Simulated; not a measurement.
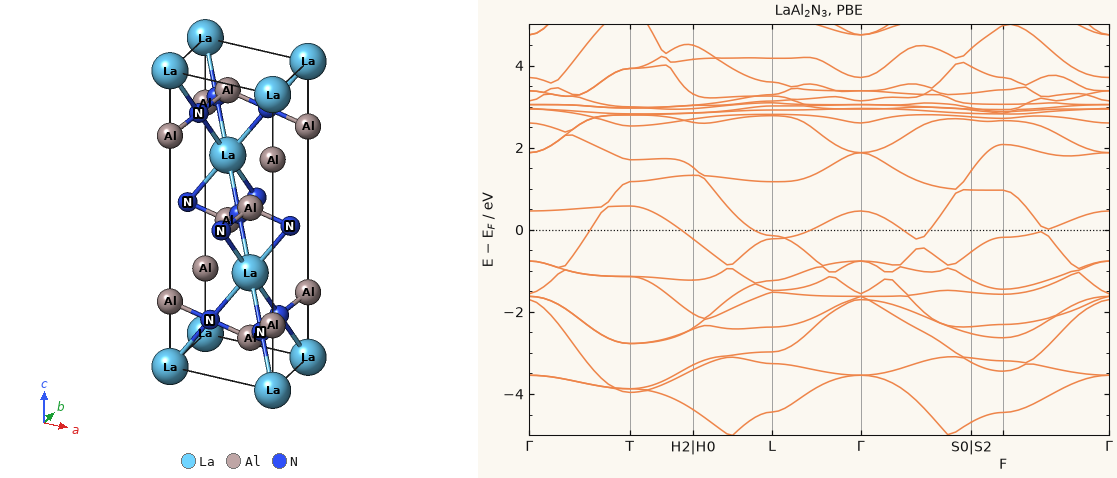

Describe the figure.

Band structure of LaAl2N3, space group R-3m (No. 166), 6 atoms in the cell, beside the structure. Method: DFT PBE, scalar-relativistic, plane waves, PAW, no spin polarisation, 12×12×12 k mesh, 420 eV cutoff, Gaussian smearing of 0.1 eV. Energies are counted from the Fermi level.

A metal: 2 bands cross the Fermi level along this path. The last band that the electron count would fill rises to 0.58 eV above the Fermi level at T, leaving holes there, and the next band dips to 0.23 eV below it between Γ and S0, holding electrons: an overlap of 0.80 eV. At Γ the nearest levels lie 0.76 eV below and 0.46 eV above the Fermi level.

The structure is an invented one, so it need not be a known or stable phase.

Timing: the PBE single point behind this (6 atoms in its input) took 1.9 min of wall time on one thread of Intel Xeon Platinum 8488C (Sapphire Rapids), with a peak memory of 1.1 GiB. The host was shared, and the program was a development build.
